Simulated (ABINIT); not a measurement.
# Structure of TiO₂

Anatase (TiO₂), tetragonal, space group I4₁/amd (No. 141), a = 3.800 Å and c = 9.716 Å. The picture shows the structure after relaxing cell and atoms with PBE in ABINIT.

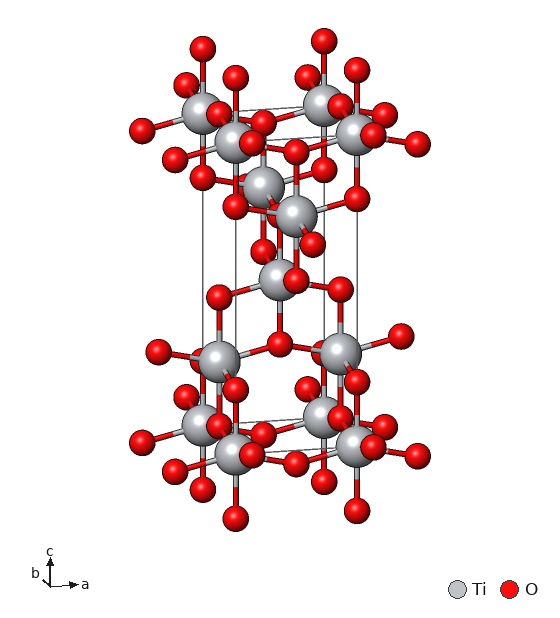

The frame is the conventional cell. Atoms beyond the cell are drawn where they complete the neighbours of those inside.

## Read from the plot

1. How many O atoms surround each Ti, and how far away?
2. And seen from O: to which atoms is it bound?
3. Which formula do these two numbers give?

## Answers

1. Six O, 1.95–2.00 Å away.
2. To three Ti.
3. Each Ti has 6 bonds to O and each O has 3 to Ti, so there are 6/3 = 2 O for each Ti: TiO₂.

The run (ABINIT, relax cell and atoms, PBE, TiO2, 6 atoms, k-mesh 6×6×6, cutoff 544.2 eV) took 7 min on 4 MPI ranks of Arm Neoverse V1, shared host.
